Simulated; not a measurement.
# Geometry relaxation of ThNF (part 1 of 2)

The run: geometry relaxation of ThNF (R-3m, 6 atoms in the cell). Method and program: DFT PBE, scalar-relativistic, plane waves, PAW, no spin polarisation.

The structure derives from a Materials Project entry. It belongs to a series of runs on one base structure; here: volume 16.385 Å³/atom. Figures and captions count atoms from 1; the log counts them from 0 in places.

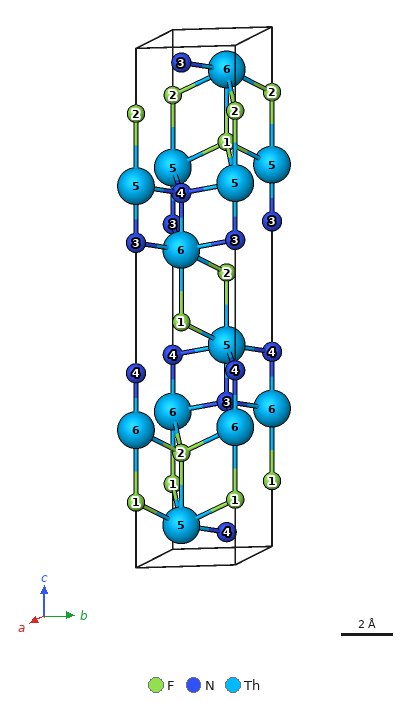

The starting structure (ball-and-stick view of the cell 3 times as large as that of the calculation, set on its symmetry axes, seen slightly off an axis; atoms are numbered from 1 in the order of the input).

**Input file**
```yaml
crystal:
  lattice:
    - [2.0047503423, 1.1574431498, 7.0612816341]
    - [-2.0047503423, 1.1574431498, 7.0612816341]
    - [0.0, -2.3148862996, 7.0612816341]
  atoms:
    - { symbol: F, position: [0.1257693919, 0.1257693919, 0.1257693919] }
    - { symbol: F, position: [0.8742306081, 0.8742306081, 0.8742306081] }
    - { symbol: "N", position: [0.6255547842, 0.6255547842, 0.6255547842] }
    - { symbol: "N", position: [0.3744452158, 0.3744452158, 0.3744452158] }
    - { symbol: Th, position: [0.7348700612, 0.7348700612, 0.7348700612] }
    - { symbol: Th, position: [0.2651299388, 0.2651299388, 0.2651299388] }
basis:
  ecutwfc: 420
  ecutrho_ratio: 4
kpoints:
  mp_grid: { grid: [6, 6, 6] }
hamiltonian:
  xc: pbe
scf:
  occupations: { method: gaussian, width: 0.05 }
output:
  forces: true
  stress: true
  eigenvalues: true
relax:
  f_tol: 0.04
  max_steps: 40
  cell: { stress_tol: 0.4, fix: [volume] }
```

Launched with:
```bash
dft run input.yaml --threads 8 --pin off --max-ram 12288MiB --backend cpu --events-out ev --progress --plain --runs-dir out
```

**What the program printed**
```
basis.fft_grid_basis auto: the FFT boxes are laid along the combinations [[1, 0, -1], [0, 1, -1], [0, 0, 1]] of the cell's own vectors, 4.010, 4.010 and 7.431 Å long. The dense box has 27×27×50 points. Along the cell's own vectors, as sized, it would have 50×50×50, 3.43 times as many. Of the 12 symmetry operations that the crystal satisfies within crystal.symmetry.tolerance (time reversal apart; of a slab, those that keep its plane) the dense box along the cell's own vectors carries 12, and the one as laid loses 8 of those. basis.fft_grid_basis: typed keeps the cell's own vectors: state it where this run's energies or levels are differenced outside the engine with another run's, or held beside a run that keeps those vectors.
Engine: dft, aarch64-unknown-linux-gnu
Pseudopotentials: kind: paw
Pseudopotential: F, paw, valence charge 7, recommended cutoff 420 eV (normal), F.paw
Pseudopotential: N, paw, valence charge 5, recommended cutoff 420 eV (normal), N.paw
Pseudopotential: Th, paw, valence charge 12, recommended cutoff 420 eV (normal), Th.paw
Functional definition: PBE
  parameter kappa = 0.804
  parameter beta = 0.06672455060314922
  exchange = pbe_x(kappa = kappa, mu = beta*pi^2/3)
  correlation = pbe_c(beta = beta)
Crystal: 6 atoms, lattice volume = 98.309 Å³
Basis set: ecut = 420 eV, 1943 PW (Γ), FFT grids on a1−a3, a2−a3, a3, exchange–correlation on 54×54×100 points (8 copies of the dense FFT grid, shifted against one another)
Bands: 30, of which v1, the nominal top of the filled ones, is band 24 counted from 1 (23 counted from 0)
Symmetry: 12 space group operations
Space group: R-3m (ITA 166), of the structure as read, at distance tolerance 4.6e-5 Å
k-points: 32 of 216
Non-local potential: F, projectors of the file, l = 0: 2, l = 1: 2, l = 2: 1
Non-local potential: N, projectors of the file, l = 0: 2, l = 1: 2, l = 2: 1
Non-local potential: Th, projectors of the file, l = 0: 3, l = 1: 2, l = 2: 2, l = 3: 3
PAW form: soft (Blöchl's): semilocal exchange-correlation on the pseudo side does not see the compensation charge
PAW one-centre angular grid: F, 110 points (default); XC on 64 Gauss nodes
PAW one-centre angular grid: N, 110 points (default); XC on 64 Gauss nodes
PAW one-centre angular grid: Th, 590 points (default); XC on 64 Gauss nodes
Initial density: superposition of atomic densities (neutral atoms: chi_scale 0, normalization atom), corrected by the library's trained network
Initial wavefunctions: pseudopotential atomic-orbital guess
Functional: x = pbe(κ = 0.804, μ = 0.2195149727645171), c = pbe(β = 0.06672455060314922)
SCF iter   1: F=—  HF=-28863.396298 eV  |F-HF|=—  |Δ(HF+E_count)|=         —  Δρ=3.14e-3  dr2=6.87e-3  ethr=1.77e-3  ⟨swp⟩=5.7  Hψ=4354  notcnv=0
preconditioner: auto → Resta (q_TF=auto, 2.421 Å⁻¹)  ε∞=4.6  [insulator: Δε(μ)=2.276 eV  Ē_g=13.140 eV  σ=0.050 eV  W_gap=1.00  n_scr=28 (ndim 8)  ℏωp=24.8 eV  f_vac=0.049  D(μ)=0.00/eV (n_scr^D=0)  ε∞_Penn≈4.6]
SCF iter   2: F=—  HF=-28863.400224 eV  |F-HF|=—  |Δ(HF+E_count)|=   3.93e-3  Δρ=1.77e-3  dr2=1.93e-3  ethr=1.43e-5  ⟨swp⟩=2.1  Hψ=2057  notcnv=0  defer=12
SCF iter   3: F=—  HF=-28863.402467 eV  |F-HF|=—  |Δ(HF+E_count)|=   2.24e-3  Δρ=7.12e-4  dr2=4.59e-4  ethr=4.02e-6  ⟨swp⟩=2.0  Hψ=1608  notcnv=0  defer=12
SCF iter   4: F=—  HF=-28863.402487 eV  |F-HF|=—  |Δ(HF+E_count)|=   2.01e-5  Δρ=1.87e-4  dr2=4.14e-5  ethr=9.56e-7  ⟨swp⟩=2.0  Hψ=1291  notcnv=0  defer=12
SCF iter   5: F=—  HF=-28863.402496 eV  |F-HF|=—  |Δ(HF+E_count)|=   9.46e-6  Δρ=8.18e-5  dr2=6.81e-6  ethr=8.63e-8  ⟨swp⟩=2.0  Hψ=1361  notcnv=0  defer=17
SCF iter   6: F=—  HF=-28863.402501 eV  |F-HF|=—  |Δ(HF+E_count)|=   4.84e-6  Δρ=5.13e-5  dr2=2.23e-6  ethr=1.42e-8  ⟨swp⟩=2.1  Hψ=1615  notcnv=0  defer=19
SCF iter   7: F=—  HF=-28863.402502 eV  |F-HF|=—  |Δ(HF+E_count)|=   4.43e-7  Δρ=9.84e-6  dr2=1.45e-7  ethr=4.66e-9  ⟨swp⟩=2.0  Hψ=1303  notcnv=0  defer=20
SCF iter   8: F=-28863.402502 eV  HF=-28863.402502 eV  |F-HF|=1.20e-8  |Δ(HF+E_count)|=   2.66e-7  Δρ=2.41e-6  dr2=9.32e-9  ethr=2.08e-10  ⟨swp⟩=13.1  Hψ=4881  notcnv=0
SCF 1 converged in 8 iterations: F = -28863.402502 eV  dr2 = 9.32e-9
  greatest PAW one-centre occupation: 0.979 electrons in one spin orbital (limit 2), on the Th atom at site 5 (counted from 0), in its partial waves of l = 0
relax step   1: F+E_penalty+E_count = -28863.40250182 eV  Δ(F+E_penalty+E_count) = +0.000e0 eV  max|allowed force component| = 5.414e-1 eV/Å  Δτ_max = 0.0000 Å  P = -0.524 GPa  Ω = 98.309 Å³  fix = [volume]  reactions: volume -0.524 GPa  (8 SCF iters, dr2 threshold 1.00e-7 eV, accepted)
Initial density: handed on by an earlier stage of this run
Initial wavefunctions: those handed on with the density
iter 1 solved again at ethr=5.53e-4 eV; its pass at ethr=3.10e-3 eV (dr2=2.65e-1 eV) is discarded
SCF iter   1: F=—  HF=-28863.387318 eV  |F-HF|=—  |Δ(HF+E_count)|=         —  Δρ=1.96e-2  dr2=2.66e-1  ethr=5.53e-4  ⟨swp⟩=1.5  Hψ=6594  notcnv=0
preconditioner: auto → Resta (q_TF=auto, 2.421 Å⁻¹)  ε∞=4.6  [insulator: Δε(μ)=2.117 eV  Ē_g=13.066 eV  σ=0.050 eV  W_gap=1.00  n_scr=28 (ndim 8)  ℏωp=24.8 eV  f_vac=0.038  D(μ)=0.00/eV (n_scr^D=0)  ε∞_Penn≈4.6]
SCF iter   2: F=—  HF=-28863.326417 eV  |F-HF|=—  |Δ(HF+E_count)|=   6.09e-2  Δρ=8.52e-3  dr2=4.23e-2  ethr=5.53e-4  ⟨swp⟩=2.2  Hψ=1577  notcnv=0
SCF iter   3: F=—  HF=-28863.317491 eV  |F-HF|=—  |Δ(HF+E_count)|=   8.93e-3  Δρ=3.81e-3  dr2=9.56e-3  ethr=8.81e-5  ⟨swp⟩=2.8  Hψ=1550  notcnv=0
SCF iter   4: F=—  HF=-28863.316666 eV  |F-HF|=—  |Δ(HF+E_count)|=   8.25e-4  Δρ=8.35e-4  dr2=6.07e-4  ethr=1.99e-5  ⟨swp⟩=2.0  Hψ=1542  notcnv=0
SCF iter   5: F=—  HF=-28863.316948 eV  |F-HF|=—  |Δ(HF+E_count)|=   2.82e-4  Δρ=6.88e-4  dr2=3.15e-4  ethr=1.26e-6  ⟨swp⟩=2.0  Hψ=1657  notcnv=0
SCF iter   6: F=—  HF=-28863.316963 eV  |F-HF|=—  |Δ(HF+E_count)|=   1.46e-5  Δρ=1.50e-4  dr2=2.00e-5  ethr=6.56e-7  ⟨swp⟩=2.0  Hψ=1581  notcnv=0
SCF iter   7: F=-28863.316986 eV  HF=-28863.316985 eV  |F-HF|=9.97e-7  |Δ(HF+E_count)|=   2.26e-5  Δρ=2.07e-5  dr2=5.68e-7  ethr=1.25e-9  ⟨swp⟩=9.9  Hψ=6501  notcnv=0
SCF 2 converged in 7 iterations: F = -28863.316986 eV  dr2 = 5.68e-7
relax step   2: F+E_penalty+E_count = -28863.31698620 eV  Δ(F+E_penalty+E_count) = +8.552e-2 eV  max|allowed force component| = 1.608e0 eV/Å  Δτ_max = 0.1120 Å  P = -5.133 GPa  Ω = 98.309 Å³  energy of the carried Pulay correction = +1.746e-16 eV  fix = [volume]  (7 SCF iters, dr2 threshold 6.00e-7 eV, rejected (line search))
Basis set: ecut = 420 eV, 1955 PW (Γ), FFT grids on a1−a3, a2−a3, a3, exchange–correlation on 54×54×100 points (8 copies of the dense FFT grid, shifted against one another)
iter 1 solved again at ethr=1.94e-4 eV; its pass at ethr=3.10e-3 eV (dr2=9.33e-2 eV) is discarded
SCF iter   1: F=—  HF=-28863.455187 eV  |F-HF|=—  |Δ(HF+E_count)|=         —  Δρ=1.12e-2  dr2=9.29e-2  ethr=1.94e-4  ⟨swp⟩=1.8  Hψ=6335  notcnv=0
preconditioner: auto → Resta (q_TF=auto, 2.421 Å⁻¹)  ε∞=4.6  [insulator: Δε(μ)=2.338 eV  Ē_g=13.136 eV  σ=0.050 eV  W_gap=1.00  n_scr=28 (ndim 8)  ℏωp=24.8 eV  f_vac=0.047  D(μ)=0.00/eV (n_scr^D=0)  ε∞_Penn≈4.6]
SCF iter   2: F=—  HF=-28863.435825 eV  |F-HF|=—  |Δ(HF+E_count)|=   1.94e-2  Δρ=4.88e-3  dr2=1.36e-2  ethr=1.94e-4  ⟨swp⟩=2.5  Hψ=1621  notcnv=0  defer=1
SCF iter   3: F=—  HF=-28863.433384 eV  |F-HF|=—  |Δ(HF+E_count)|=   2.44e-3  Δρ=2.24e-3  dr2=3.14e-3  ethr=2.82e-5  ⟨swp⟩=3.3  Hψ=1820  notcnv=0
SCF iter   4: F=—  HF=-28863.433246 eV  |F-HF|=—  |Δ(HF+E_count)|=   1.38e-4  Δρ=4.35e-4  dr2=1.88e-4  ethr=6.54e-6  ⟨swp⟩=2.0  Hψ=1382  notcnv=0
SCF iter   5: F=—  HF=-28863.433350 eV  |F-HF|=—  |Δ(HF+E_count)|=   1.04e-4  Δρ=8.90e-5  dr2=1.18e-5  ethr=3.92e-7  ⟨swp⟩=2.0  Hψ=1345  notcnv=0
SCF iter   6: F=—  HF=-28863.433381 eV  |F-HF|=—  |Δ(HF+E_count)|=   3.04e-5  Δρ=2.38e-5  dr2=5.60e-7  ethr=2.47e-8  ⟨swp⟩=2.0  Hψ=1639  notcnv=0
SCF iter   7: F=—  HF=-28863.433380 eV  |F-HF|=—  |Δ(HF+E_count)|=   2.18e-7  Δρ=1.68e-5  dr2=2.13e-7  ethr=1.17e-9  ⟨swp⟩=2.0  Hψ=1651  notcnv=0
SCF iter   8: F=—  HF=-28863.433380 eV  |F-HF|=—  |Δ(HF+E_count)|=   7.76e-8  Δρ=9.83e-6  dr2=6.18e-8  ethr=4.44e-10  ⟨swp⟩=2.0  Hψ=1633  notcnv=0
SCF iter   9: F=—  HF=-28863.433380 eV  |F-HF|=—  |Δ(HF+E_count)|=   3.85e-8  Δρ=3.16e-6  dr2=7.50e-9  ethr=1.29e-10  ⟨swp⟩=2.0  Hψ=1312  notcnv=0
SCF iter  10: F=-28863.433380 eV  HF=-28863.433380 eV  |F-HF|=2.04e-10  |Δ(HF+E_count)|=   7.98e-9  Δρ=5.04e-7  dr2=2.24e-10  ethr=8.00e-12  ⟨swp⟩=9.2  Hψ=4794  notcnv=0
SCF 3 converged in 10 iterations: F = -28863.433380 eV  dr2 = 2.24e-10
relax step   3: F+E_penalty+E_count = -28863.43338043 eV  Δ(F+E_penalty+E_count) = -3.088e-2 eV  max|allowed force component| = 1.479e-1 eV/Å  Δτ_max = 0.0545 Å  P = -2.484 GPa  Ω = 98.309 Å³  energy of the carried Pulay correction = +8.731e-17 eV  fix = [volume]  reactions: volume -2.484 GPa  (10 SCF iters, accepted)
iter 1 solved again at ethr=2.40e-5 eV; its pass at ethr=3.10e-3 eV (dr2=1.15e-2 eV) is discarded
SCF iter   1: F=—  HF=-28863.442591 eV  |F-HF|=—  |Δ(HF+E_count)|=         —  Δρ=4.11e-3  dr2=1.12e-2  ethr=2.40e-5  ⟨swp⟩=1.4  Hψ=6265  notcnv=0
preconditioner: auto → Resta (q_TF=auto, 2.421 Å⁻¹)  ε∞=4.6  [insulator: Δε(μ)=2.253 eV  Ē_g=13.087 eV  σ=0.050 eV  W_gap=1.00  n_scr=28 (ndim 8)  ℏωp=24.8 eV  f_vac=0.042  D(μ)=0.00/eV (n_scr^D=0)  ε∞_Penn≈4.6]
SCF iter   2: F=—  HF=-28863.439693 eV  |F-HF|=—  |Δ(HF+E_count)|=   2.90e-3  Δρ=1.89e-3  dr2=2.36e-3  ethr=2.33e-5  ⟨swp⟩=3.0  Hψ=1664  notcnv=0
SCF iter   3: F=—  HF=-28863.439180 eV  |F-HF|=—  |Δ(HF+E_count)|=   5.13e-4  Δρ=7.82e-4  dr2=6.00e-4  ethr=4.92e-6  ⟨swp⟩=2.0  Hψ=1559  notcnv=0
SCF iter   4: F=—  HF=-28863.439091 eV  |F-HF|=—  |Δ(HF+E_count)|=   8.93e-5  Δρ=2.18e-4  dr2=3.05e-5  ethr=1.25e-6  ⟨swp⟩=2.0  Hψ=1408  notcnv=0
SCF iter   5: F=—  HF=-28863.439152 eV  |F-HF|=—  |Δ(HF+E_count)|=   6.13e-5  Δρ=6.88e-5  dr2=2.89e-6  ethr=6.36e-8  ⟨swp⟩=2.0  Hψ=1332  notcnv=0
SCF iter   6: F=—  HF=-28863.439153 eV  |F-HF|=—  |Δ(HF+E_count)|=   6.91e-7  Δρ=3.17e-5  dr2=6.50e-7  ethr=1.25e-9  ⟨swp⟩=10.9  Hψ=5311  notcnv=0
SCF iter   7: F=-28863.439153 eV  HF=-28863.439153 eV  |F-HF|=3.69e-8  |Δ(HF+E_count)|=   2.42e-7  Δρ=8.35e-6  dr2=5.54e-8  ethr=1.25e-9  ⟨swp⟩=5.6  Hψ=3603  notcnv=0
SCF 4 converged in 7 iterations: F = -28863.439153 eV  dr2 = 5.54e-8
relax step   4: F+E_penalty+E_count = -28863.43915282 eV  Δ(F+E_penalty+E_count) = -5.772e-3 eV  max|allowed force component| = 7.809e-2 eV/Å  Δτ_max = 0.0265 Å  P = -3.353 GPa  Ω = 98.309 Å³  energy of the carried Pulay correction = +2.619e-16 eV  fix = [volume]  reactions: volume -3.353 GPa  (7 SCF iters, dr2 threshold 6.00e-7 eV, accepted)
iter 1 solved again at ethr=3.86e-7 eV; its pass at ethr=3.10e-3 eV (dr2=1.85e-4 eV) is discarded
SCF iter   1: F=—  HF=-28863.439550 eV  |F-HF|=—  |Δ(HF+E_count)|=         —  Δρ=5.05e-4  dr2=1.88e-4  ethr=3.86e-7  ⟨swp⟩=2.6  Hψ=5375  notcnv=0
preconditioner: auto → Resta (q_TF=auto, 2.421 Å⁻¹)  ε∞=4.6  [insulator: Δε(μ)=2.264 eV  Ē_g=13.084 eV  σ=0.050 eV  W_gap=1.00  n_scr=28 (ndim 8)  ℏωp=24.8 eV  f_vac=0.042  D(μ)=0.00/eV (n_scr^D=0)  ε∞_Penn≈4.6]
SCF iter   2: F=—  HF=-28863.439553 eV  |F-HF|=—  |Δ(HF+E_count)|=   3.10e-6  Δρ=2.46e-4  dr2=4.46e-5  ethr=3.86e-7  ⟨swp⟩=2.1  Hψ=1319  notcnv=0
SCF iter   3: F=—  HF=-28863.439540 eV  |F-HF|=—  |Δ(HF+E_count)|=   1.33e-5  Δρ=1.00e-4  dr2=1.09e-5  ethr=9.29e-8  ⟨swp⟩=2.0  Hψ=1424  notcnv=0
SCF iter   4: F=—  HF=-28863.439538 eV  |F-HF|=—  |Δ(HF+E_count)|=   2.14e-6  Δρ=2.65e-5  dr2=3.93e-7  ethr=2.26e-8  ⟨swp⟩=2.0  Hψ=1408  notcnv=0
SCF iter   5: F=-28863.439538 eV  HF=-28863.439538 eV  |F-HF|=1.30e-8  |Δ(HF+E_count)|=   3.72e-8  Δρ=3.88e-6  dr2=1.57e-8  ethr=7.94e-10  ⟨swp⟩=8.1  Hψ=4538  notcnv=0
SCF 5 converged in 5 iterations: F = -28863.439538 eV  dr2 = 1.57e-8
relax step   5: F+E_penalty+E_count = -28863.43953774 eV  Δ(F+E_penalty+E_count) = -3.849e-4 eV  max|allowed force component| = 3.424e-2 eV/Å  Δτ_max = 0.0038 Å  P = -3.350 GPa  Ω = 98.309 Å³  energy of the carried Pulay correction = +8.731e-17 eV  fix = [volume]  reactions: volume -3.350 GPa  (5 SCF iters, dr2 threshold 3.81e-7 eV, accepted)
Basis set: ecut = 420 eV, 1943 PW (Γ), FFT grids on a1−a3, a2−a3, a3, exchange–correlation on 60×60×100 points (8 copies of the dense FFT grid, shifted against one another)
Initial wavefunctions: pseudopotential atomic-orbital guess (no wavefunctions were taken with the density)
iter 1 solved again at ethr=7.87e-9 eV; its pass at ethr=3.10e-3 eV (dr2=3.78e-6 eV) is discarded
SCF iter   1: F=—  HF=-28863.440205 eV  |F-HF|=—  |Δ(HF+E_count)|=         —  Δρ=1.15e-4  dr2=1.42e-6  ethr=7.87e-9  ⟨swp⟩=5.7  Hψ=8163  notcnv=0
preconditioner: auto → Resta (q_TF=auto, 2.421 Å⁻¹)  ε∞=4.6  [insulator: Δε(μ)=2.263 eV  Ē_g=13.082 eV  σ=0.050 eV  W_gap=1.00  n_scr=28 (ndim 8)  ℏωp=24.8 eV  f_vac=0.042  D(μ)=0.00/eV (n_scr^D=0)  ε∞_Penn≈4.6]
SCF iter   2: F=—  HF=-28863.440272 eV  |F-HF|=—  |Δ(HF+E_count)|=   6.64e-5  Δρ=5.94e-5  dr2=3.79e-7  ethr=2.95e-9  ⟨swp⟩=2.0  Hψ=1630  notcnv=0
SCF iter   3: F=—  HF=-28863.440277 eV  |F-HF|=—  |Δ(HF+E_count)|=   4.89e-6  Δρ=1.06e-5  dr2=6.10e-8  ethr=7.90e-10  ⟨swp⟩=2.0  Hψ=1664  notcnv=0
SCF iter   4: F=-28863.440277 eV  HF=-28863.440277 eV  |F-HF|=2.55e-9  |Δ(HF+E_count)|=   7.12e-9  Δρ=1.53e-6  dr2=1.48e-9  ethr=8.00e-12  ⟨swp⟩=8.1  Hψ=5236  notcnv=0
SCF 6 converged in 4 iterations: F = -28863.440277 eV  dr2 = 1.48e-9
relax step   6: F+E_penalty+E_count = -28863.44027656 eV  Δ(F+E_penalty+E_count) = -7.388e-4 eV  max|allowed force component| = 3.512e-2 eV/Å  Δτ_max = 0.0000 Å  P = -3.334 GPa  Ω = 98.309 Å³  fix = [volume]  reactions: volume -3.334 GPa  stress off target by 4.27e-2 GPa on what of the cell is left free  SCF on the basis re-selected at this cell (its energy is not comparable with the rows above)  (4 SCF iters)
```

Time and hardware: the PBE fixed-volume relaxation behind this (6 atoms in its input) took 5.2 s of wall time on 8 threads of Arm Neoverse V2, with a peak memory of 0.56 GiB. The host was shared, and the program was a development build.
